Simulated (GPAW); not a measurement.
## Optical spectrum of Zn2CdN2, level by level

Settings are changed, step by step, from a base run on Zn2CdN2.

Main program and level: GPAW 26.7.0; DFT, LDA, plane-wave PAW (GPAW data sets), scalar-relativistic, RPA, optical limit.

### Step 1. The structure

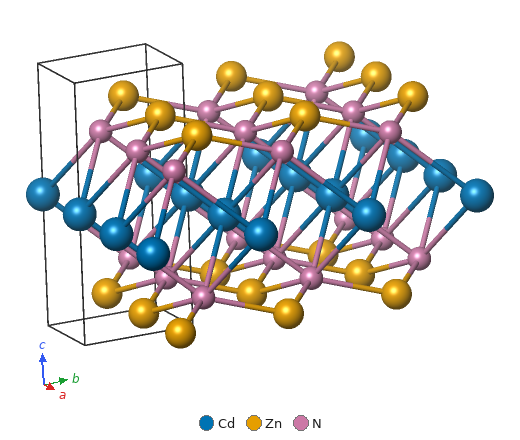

Start, viewed slightly off an axis; cadmium blue, zinc orange, nitrogen pink. 3×3×1 cells are drawn. Some periodic images of atoms are drawn too.

Coordinates:

```cif
data_structure
_symmetry_space_group_name_H-M 'P-3m1'
_symmetry_Int_Tables_number 164
_cell_length_a 3.4685
_cell_length_b 3.4685
_cell_length_c 6.1113
_cell_angle_alpha 90.000
_cell_angle_beta 90.000
_cell_angle_gamma 120.000
_cell_volume 63.67
loop_
_atom_site_label
_atom_site_type_symbol
_atom_site_symmetry_multiplicity
_atom_site_Wyckoff_symbol
_atom_site_fract_x
_atom_site_fract_y
_atom_site_fract_z
_atom_site_occupancy
Cd1 Cd 1 b 0.00000 0.00000 0.50000 1
Zn1 Zn 2 d 0.33333 0.66667 0.85187 1
N1 N 2 d 0.33333 0.66667 0.23394 1
```

### Step 2. Bands for the response

At the fixed density, many empty bands are solved on the mesh of the response, since the spectrum sums over them.

This step: DFT, LDA, plane-wave PAW (GPAW data sets), scalar-relativistic, bands at fixed density (GPAW 26.7.0).

nscf.py reads:

```python
from ase.dft.bandgap import bandgap
from gpaw import GPAW, FermiDirac

calc = GPAW('gs.gpw').fixed_density(kpts={'size': (12, 12, 6), 'gamma': True}, nbands=53, convergence={'bands': 47},
                                    occupations=FermiDirac(0.05), txt='nscf.txt')
print('gap (eV)', bandgap(calc, output=None)[0])
print('direct gap (eV)', bandgap(calc, direct=True, output=None)[0])
calc.write('full.gpw', mode='all')
```

Started as:

```console
> OMP_NUM_THREADS=1 python nscf.py
```

Numbers of over 12 decimals in the logs are rounded to 6 here.

What it wrote:

```text
Diagonalizing LCAO Hamiltonian
Converting LCAO to pw mode
convergence criteria:
- Maximum integral of absolute [eigenst]ate change: 4e-08 eV^2 / valence electron
maximum number of iterations: 150

SCF iterations
|iter     |      energy | eigst |  dens |
|iter:   1||             | +2.75 |       |
|iter:   2||             | +2.00 |       |
|iter:   3||             | +1.51 |       |
[...]
|iter:  17||             | -6.65 |       |
|iter:  18||             | -7.18 |       |
|iter:  19||             | -7.65c|       |
SCF steps: 19
  __  _  _
 | _ |_)|_||  |
 |__||  | ||/\| - 26.7.0

Versions:
  Python: 3.12.14
  ASE:    3.29.0
  Numpy:  2.5.5
  Scipy:  1.18.1
  Libxc:  7.0.0

Input parameters:
  mode=PW(ecut=500.0),
  convergence={'bands': 47},
  gpts=array([18, 18, 32]),
  kpts=MonkhorstPack(size=(12, 12, 6), gamma=True),
  maxiter=150,
  nbands=53,
  occupations=Occupations(name='fermi-dirac', width=0.05, fixmagmom=False),
  parallel={},
  xc=XC(name='LDA')

--- standard output ---
gap (eV) 0.0
direct gap (eV) 0.0
```

Run time: 11 min. Hardware: 1 thread of Arm Neoverse V1, shared host; peak memory 0.62 GiB.

### Step 3. Dielectric function, RPA

Local fields let the induced charge screen the field inside the cell, which as a rule lowers ε, most along directions where the density is uneven.

This step: DFT, LDA, plane-wave PAW (GPAW data sets), scalar-relativistic, RPA, optical limit (GPAW 26.7.0).

df.py reads:

```python
from gpaw.response.df import DielectricFunction

df = DielectricFunction('full.gpw', frequencies={'type': 'nonlinear', 'domega0': 0.03, 'omega2': 8},
                        ecut=50,
                        eta=0.1,
                        nbands=47,
                        rate=0.05,
                        txt='df.txt')
for direction in ['x', 'z']:
    df.get_dielectric_function(xc='RPA', direction=direction, filename=f'df_{direction}.csv')
```

Started as:

```console
> OMP_NUM_THREADS=1 python df.py
```

What it wrote:

```text
Using integrator: PointIntegrator
NonLinearFrequencyDescriptor(from 0.000 to 42.001 eV, 442 points)
Nonperiodic BCs:  [False False False]
Using integrator: PointIntegrator
NonLinearFrequencyDescriptor(from 0.000 to 42.001 eV, 442 points)
Nonperiodic BCs:  [False False False]
Using integrator: PointIntegrator

Calculating chi0 body with:
    Ground state adapter containing:
    Number of spins: 1
    Number of kpoints: 864
    Number of irreducible kpoints: 242
    Number of completely occupied states: 19
    Number of partially occupied states: 24

[...]
Integral kind: spectral function wings

Calculating drude chi0 with:
    Number of frequency points:442
    Plasma frequency decay rate: 0.05 eV

    Ground state adapter containing:
    Number of spins: 1
    Number of kpoints: 864
    Number of irreducible kpoints: 242
    Number of completely occupied states: 19
    Number of partially occupied states: 24

Symmetries of q_c:
    Direct symmetries (Uq -> q): 4
    Indirect symmetries (TUq -> q): 0
In total 4 allowed symmetries.

242 groups of equivalent kpoints. 71.990741% reduction.

Integral kind: intraband
Plasma frequency:
[[0.6 -0.j   0.  +0.12j 0.  +0.j  ]
 [0.  +0.12j 0.61-0.j   0.  +0.j  ]
 [0.  +0.j   0.  +0.j   1.23+0.j  ]]
```

Elapsed: 95 s, on 1 thread; peak memory 0.35 GiB.

The Im ε has structure finer than the step of the table below, so its rows give means over 2 eV, whole bins alone (the curve runs from 0.305 to 23.3 eV). Peaks (eV: height): E ∥ x 1.4: 6.04, 3.0: 11.2, 4.1: 8.24, 8.5: 6.83; E ∥ z 0.7: 9.17, 1.2: 8.42, 2.6: 15.1, 4.5: 9.53, 7.3: 5.84.

Sum at mesh points, not converged in k. The Im ε by photon energy; means over each step:

| photon energy (eV) | E ∥ x | E ∥ z |
| --- | --- | --- |
| 2 | 6.50 | 9.52 |
| 4 | 7.32 | 8.82 |
| 6 | 4.58 | 4.06 |
| 8 | 6.09 | 5.26 |
| 10 | 3.92 | 3.67 |
| 12 | 1.85 | 1.74 |
| 14 | 1.13 | 1.04 |
| 16 | 0.731 | 0.879 |
| 18 | 0.605 | 0.547 |
| 20 | 0.460 | 0.494 |
| 22 | 0.414 | 0.326 |

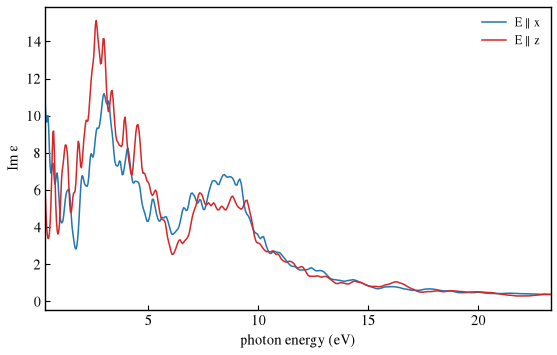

Im ε, plotted against photon energy.

### Step 4. ALDA kernel

ALDA on top of RPA lets exchange and correlation respond too.

This step: DFT, LDA, plane-wave PAW (GPAW data sets), scalar-relativistic, linear-response TDDFT with the ALDA kernel, optical limit (GPAW 26.7.0).

df.py: that of step 3 with these lines changed.

```diff
@@ -8,3 +8,3 @@
                         txt='df.txt')
-for direction in ['x', 'z']:
-    df.get_dielectric_function(xc='RPA', direction=direction, filename=f'df_{direction}.csv')
+for direction in ['x']:
+    df.get_dielectric_function(xc='ALDA', direction=direction, filename=f'df_{direction}.csv')
```

Started as:

```console
> OMP_NUM_THREADS=1 python df.py
```

What it wrote:

```text
Using integrator: PointIntegrator
NonLinearFrequencyDescriptor(from 0.000 to 42.001 eV, 442 points)
Nonperiodic BCs:  [False False False]
Using integrator: PointIntegrator
NonLinearFrequencyDescriptor(from 0.000 to 42.001 eV, 442 points)
Nonperiodic BCs:  [False False False]
Using integrator: PointIntegrator

Calculating chi0 body with:
    Ground state adapter containing:
    Number of spins: 1
    Number of kpoints: 864
    Number of irreducible kpoints: 242
    Number of completely occupied states: 19
    Number of partially occupied states: 24

[...]
Integral kind: spectral function wings

Calculating drude chi0 with:
    Number of frequency points:442
    Plasma frequency decay rate: 0.05 eV

    Ground state adapter containing:
    Number of spins: 1
    Number of kpoints: 864
    Number of irreducible kpoints: 242
    Number of completely occupied states: 19
    Number of partially occupied states: 24

Symmetries of q_c:
    Direct symmetries (Uq -> q): 4
    Indirect symmetries (TUq -> q): 0
In total 4 allowed symmetries.

242 groups of equivalent kpoints. 71.990741% reduction.

Integral kind: intraband
Plasma frequency:
[[0.6 -0.j   0.  +0.12j 0.  +0.j  ]
 [0.  +0.12j 0.61-0.j   0.  +0.j  ]
 [0.  +0.j   0.  +0.j   1.23+0.j  ]]
```

It took 97 s on 1 thread; peak memory 0.69 GiB.

The Im ε has structure finer than the step of the table below, so its rows give means over 1 eV, whole bins alone (the curve runs from 0.305 to 23.3 eV). Peaks (eV: height): base run 1.4: 6.04, 3.0: 11.2, 4.1: 8.24, 8.5: 6.83; ALDA kernel 1.4: 6.01, 3.0: 11.2, 4.1: 8.28, 8.5: 7.12.

The runs together. Table of Im ε by photon energy; means over each step:

| photon energy (eV) | base run | ALDA kernel |
| --- | --- | --- |
| 1 | 5.87 | 5.85 |
| 2 | 5.58 | 5.58 |
| 3 | 9.68 | 9.69 |
| 4 | 7.18 | 7.22 |
| 5 | 5.06 | 5.11 |
| 6 | 4.13 | 4.21 |
| 7 | 5.31 | 5.54 |
| 8 | 6.17 | 6.48 |
| 9 | 6.20 | 6.29 |
| 10 | 3.62 | 3.58 |
| 11 | 2.44 | 2.45 |
| 12 | 1.76 | 1.78 |
| 13 | 1.48 | 1.47 |
| 14 | 1.13 | 1.13 |
| 15 | 0.856 | 0.846 |
| 16 | 0.763 | 0.763 |
| 17 | 0.629 | 0.626 |
| 18 | 0.632 | 0.629 |
| 19 | 0.512 | 0.507 |
| 20 | 0.470 | 0.469 |
| 21 | 0.429 | 0.428 |
| 22 | 0.416 | 0.421 |

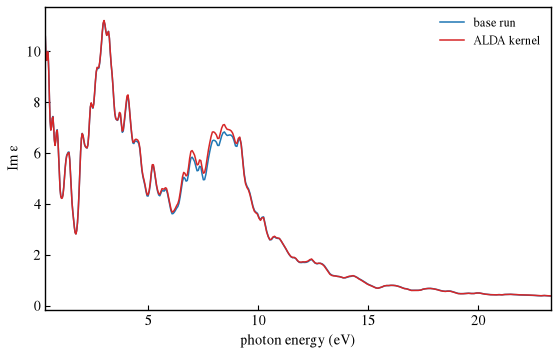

Im ε against photon energy.

### Step 5. One more variant

In this try the input is made faulty on purpose, to show what that does.

This step: DFT, LDA, plane-wave PAW (GPAW data sets), scalar-relativistic, RPA, optical limit (GPAW 26.7.0).

df.py reads:

```python
from gpaw.response.df import DielectricFunction

df = DielectricFunction('full.gpw', frequencies={'type': 'nonlinear', 'domega0': 0.03, 'omega2': 8},
                        ecut=50,
                        eta=0.005,
                        nbands=47,
                        rate=0.05,
                        txt='df.txt')
for direction in ['x']:
    df.get_dielectric_function(xc='RPA', direction=direction, filename=f'df_{direction}.csv')
```

Started as:

```console
> OMP_NUM_THREADS=1 python df.py
```

What it wrote:

```text
Using integrator: PointIntegrator
NonLinearFrequencyDescriptor(from 0.000 to 42.001 eV, 442 points)
Nonperiodic BCs:  [False False False]
Using integrator: PointIntegrator
NonLinearFrequencyDescriptor(from 0.000 to 42.001 eV, 442 points)
Nonperiodic BCs:  [False False False]
Using integrator: PointIntegrator

Calculating chi0 body with:
    Ground state adapter containing:
    Number of spins: 1
    Number of kpoints: 864
    Number of irreducible kpoints: 242
    Number of completely occupied states: 19
    Number of partially occupied states: 24

    Linear response parametrization:
    q_c: [0.0, 0.0, 0.0]
    Number of frequency points: 442
    Planewave cutoff: 50.0
    Number of bands: 47
    Number of planewaves: 37
    Broadening (eta): 0.005

Integrating chi0 body.

Symmetries of q_c:
    Direct symmetries (Uq -> q): 4
    Indirect symmetries (TUq -> q): 0
In total 4 allowed symmetries.

242 groups of equivalent kpoints. 71.990741% reduction.

Integral kind: spectral function

Calculating chi0 optical extensions with:
    Ground state adapter containing:
    Number of spins: 1
    Number of kpoints: 864
    Number of irreducible kpoints: 242
    Number of completely occupied states: 19
    Number of partially occupied states: 24

    Linear response parametrization:
    Number of frequency points: 442
    Planewave cutoff: 50.0
    Number of bands: 47
    Number of planewaves: 37
    Broadening (eta): 0.005
Integrating chi0 head and wings.

Symmetries of q_c:
    Direct symmetries (Uq -> q): 4
    Indirect symmetries (TUq -> q): 0
In total 4 allowed symmetries.

242 groups of equivalent kpoints. 71.990741% reduction.

Integral kind: spectral function wings

Calculating drude chi0 with:
    Number of frequency points:442
    Plasma frequency decay rate: 0.05 eV

    Ground state adapter containing:
    Number of spins: 1
    Number of kpoints: 864
    Number of irreducible kpoints: 242
    Number of completely occupied states: 19
    Number of partially occupied states: 24

Symmetries of q_c:
    Direct symmetries (Uq -> q): 4
    Indirect symmetries (TUq -> q): 0
In total 4 allowed symmetries.

242 groups of equivalent kpoints. 71.990741% reduction.

Integral kind: intraband
Plasma frequency:
[[0.6 -0.j   0.  +0.12j 0.  +0.j  ]
 [0.  +0.12j 0.61-0.j   0.  +0.j  ]
 [0.  +0.j   0.  +0.j   1.23+0.j  ]]
```

Run time: 91 s. Hardware: 1 thread; peak memory 0.35 GiB.

The run finished. A setting was moved off its sound value on purpose, so it serves as a test and not as the result.

The fault put into the input: a broadening far under the mesh's level spacing.

The base run's input doesn't have this fault.

The Im ε has structure finer than the step of the table below, so its rows give means over 1 eV, whole bins alone (the curve runs from 0.305 to 23.3 eV). Peaks (eV: height): sound run 1.4: 6.04, 3.0: 11.2, 4.1: 8.24, 8.5: 6.83; this run 0.4: 41.8, 0.7: 26.2, 0.8: 14.2, 1.4: 15.8, 2.4: 14.8, 2.9: 14.9, 3.2: 18.2.

The runs together. Im ε against photon energy; means over each step:

| photon energy (eV) | sound run | this run |
| --- | --- | --- |
| 1 | 5.87 | 5.95 |
| 2 | 5.58 | 5.26 |
| 3 | 9.68 | 10.4 |
| 4 | 7.18 | 7.30 |
| 5 | 5.06 | 5.03 |
| 6 | 4.13 | 3.95 |
| 7 | 5.31 | 5.49 |
| 8 | 6.17 | 6.32 |
| 9 | 6.20 | 6.44 |
| 10 | 3.62 | 3.58 |
| 11 | 2.44 | 2.39 |
| 12 | 1.76 | 1.73 |
| 13 | 1.48 | 1.45 |
| 14 | 1.13 | 1.11 |
| 15 | 0.856 | 0.819 |
| 16 | 0.763 | 0.760 |
| 17 | 0.629 | 0.601 |
| 18 | 0.632 | 0.634 |
| 19 | 0.512 | 0.500 |
| 20 | 0.470 | 0.465 |
| 21 | 0.429 | 0.421 |
| 22 | 0.416 | 0.413 |

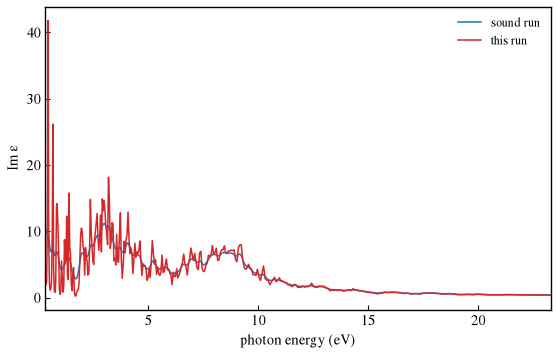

Im ε, plotted against photon energy.

### Step 6. Local-field cutoff, 130 eV

Local fields come from the short-wavelength part of the response; the cutoff sets how many plane waves describe it.

df.py reads:

```python
from gpaw.response.df import DielectricFunction

df = DielectricFunction('full.gpw', frequencies={'type': 'nonlinear', 'domega0': 0.03, 'omega2': 8},
                        ecut=130,
                        eta=0.1,
                        nbands=47,
                        rate=0.05,
                        txt='df.txt')
for direction in ['z']:
    df.get_dielectric_function(xc='RPA', direction=direction, filename=f'df_{direction}.csv')
```

Started as:

```console
> OMP_NUM_THREADS=1 python df.py
```

What it wrote:

```text
Using integrator: PointIntegrator
NonLinearFrequencyDescriptor(from 0.000 to 42.001 eV, 442 points)
Nonperiodic BCs:  [False False False]
Using integrator: PointIntegrator
NonLinearFrequencyDescriptor(from 0.000 to 42.001 eV, 442 points)
Nonperiodic BCs:  [False False False]
Using integrator: PointIntegrator

Calculating chi0 body with:
    Ground state adapter containing:
    Number of spins: 1
    Number of kpoints: 864
    Number of irreducible kpoints: 242
    Number of completely occupied states: 19
    Number of partially occupied states: 24

[...]
Integral kind: spectral function wings

Calculating drude chi0 with:
    Number of frequency points:442
    Plasma frequency decay rate: 0.05 eV

    Ground state adapter containing:
    Number of spins: 1
    Number of kpoints: 864
    Number of irreducible kpoints: 242
    Number of completely occupied states: 19
    Number of partially occupied states: 24

Symmetries of q_c:
    Direct symmetries (Uq -> q): 4
    Indirect symmetries (TUq -> q): 0
In total 4 allowed symmetries.

242 groups of equivalent kpoints. 71.990741% reduction.

Integral kind: intraband
Plasma frequency:
[[0.6 -0.j   0.  +0.12j 0.  +0.j  ]
 [0.  +0.12j 0.61-0.j   0.  +0.j  ]
 [0.  +0.j   0.  +0.j   1.23+0.j  ]]
```

Run time: 2 min. Hardware: 1 thread; peak memory 1.2 GiB.

Numbers from this step:

| Quantity | Value |
| --- | --- |
| centre of weight of the main loss peak, E along z | 19.28 eV |

The Im ε has structure finer than the step of the table below, so its rows give means over 1 eV, whole bins alone (the curve runs from 0.305 to 23.3 eV). Peaks (eV: height): base run 0.7: 9.17, 1.2: 8.42, 2.6: 15.1, 4.5: 9.53, 7.3: 5.84; local-field cutoff, 130 eV 0.7: 8.84, 1.2: 7.89, 2.6: 13.9, 4.5: 9.80, 7.3: 5.76.

The runs together. The Im ε by photon energy; means over each step:

| photon energy (eV) | base run | local-field cutoff, 130 eV |
| --- | --- | --- |
| 1 | 6.31 | 5.97 |
| 2 | 8.65 | 7.79 |
| 3 | 12.4 | 12.0 |
| 4 | 8.40 | 8.58 |
| 5 | 6.65 | 6.96 |
| 6 | 3.45 | 3.56 |
| 7 | 4.48 | 4.41 |
| 8 | 5.15 | 5.14 |
| 9 | 5.26 | 5.24 |
| 10 | 3.46 | 3.45 |
| 11 | 2.38 | 2.39 |
| 12 | 1.72 | 1.72 |
| 13 | 1.27 | 1.28 |
| 14 | 0.998 | 0.990 |
| 15 | 0.884 | 0.888 |
| 16 | 0.941 | 0.929 |
| 17 | 0.691 | 0.697 |
| 18 | 0.536 | 0.537 |
| 19 | 0.543 | 0.544 |
| 20 | 0.502 | 0.509 |
| 21 | 0.402 | 0.415 |
| 22 | 0.299 | 0.298 |

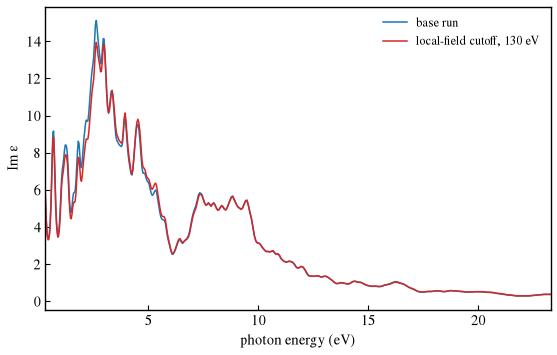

Im ε, plotted against photon energy.

### Step 7. Fewer bands

Against step 3, at the same geometry, the band count changes.

How many empty bands does the window need?

df.py reads:

```python
from gpaw.response.df import DielectricFunction

df = DielectricFunction('full.gpw', frequencies={'type': 'nonlinear', 'domega0': 0.03, 'omega2': 8},
                        ecut=50,
                        eta=0.1,
                        nbands=31,
                        rate=0.05,
                        txt='df.txt')
for direction in ['x']:
    df.get_dielectric_function(xc='RPA', direction=direction, filename=f'df_{direction}.csv')
```

Started as:

```console
> OMP_NUM_THREADS=1 python df.py
```

What it wrote:

```text
Using integrator: PointIntegrator
NonLinearFrequencyDescriptor(from 0.000 to 25.935 eV, 370 points)
Nonperiodic BCs:  [False False False]
Using integrator: PointIntegrator
NonLinearFrequencyDescriptor(from 0.000 to 25.935 eV, 370 points)
Nonperiodic BCs:  [False False False]
Using integrator: PointIntegrator

Calculating chi0 body with:
    Ground state adapter containing:
    Number of spins: 1
    Number of kpoints: 864
    Number of irreducible kpoints: 242
    Number of completely occupied states: 19
    Number of partially occupied states: 24

[...]
Integral kind: spectral function wings

Calculating drude chi0 with:
    Number of frequency points:370
    Plasma frequency decay rate: 0.05 eV

    Ground state adapter containing:
    Number of spins: 1
    Number of kpoints: 864
    Number of irreducible kpoints: 242
    Number of completely occupied states: 19
    Number of partially occupied states: 24

Symmetries of q_c:
    Direct symmetries (Uq -> q): 4
    Indirect symmetries (TUq -> q): 0
In total 4 allowed symmetries.

242 groups of equivalent kpoints. 71.990741% reduction.

Integral kind: intraband
Plasma frequency:
[[0.6 -0.j   0.  +0.12j 0.  +0.j  ]
 [0.  +0.12j 0.61-0.j   0.  +0.j  ]
 [0.  +0.j   0.  +0.j   1.23+0.j  ]]
```

Run time: 54 s. Hardware: 1 thread; peak memory 0.34 GiB.

(Part 1 of 2 ends here.)

[Machine, clock and banner lines and Python warnings are left out of the logs.]

[Logs are printed without paths, hosts, clocks, repeated set-up lines and the standing remarks that a program may print on its own settings, such as how far it seeks lower states.]

[Hosts, paths, dates, database ids (printed as entryN), source tags and the programs' standing remarks are cut or masked in the printed files.]
